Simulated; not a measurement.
# Direct or indirect: AlAs (F-43m)

Space group F-43m (No. 216). a = 5.661 Å, b = 5.661 Å, c = 5.661 Å, α = 90.00°, β = 90.00°, γ = 90.00°
```tsv
atom	site	symmetry	x	y	z
As	4c	-43m	0.2500	0.2500	0.2500
Al	4a	-43m	0.0000	0.0000	0.0000
```

Method: PBE, independent particles, without spin-orbit coupling, line width 0.1 eV (Gaussian). The band structure gives a fundamental gap of 1.44 eV. The spectrum of vertical transitions near the edge:

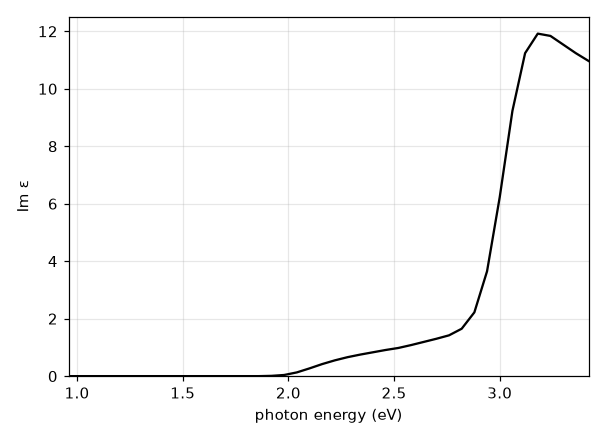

Is the gap direct or indirect, and about where do vertical transitions set in?

Indirect, by the band path, whose least direct gap is 2.05 eV. The curves fit this: they stay near zero above 1.44 eV and rise only from about 2.1 eV, though a forbidden direct transition would look alike. Lines are broadened by 0.1 eV, which spreads the edge, and phonons, which would give weak absorption from the fundamental gap up, are left out.

Run times and hardware (PBE, AlAs, 2 atoms, k-mesh 7×7×7, cutoff 420 eV), all on 4 threads of Intel Xeon 6975P-C (Granite Rapids), shared host:

| run | dense mesh | wall time |
| --- | --- | --- |
| SCF and bands | – | 1.7 s |
| SCF and optical response | 8×8×8 | 2.5 s |

[Logs are printed without paths, hosts, clocks, repeated set-up lines and the standing remarks that a program may print on its own settings, such as how far it seeks lower states.]
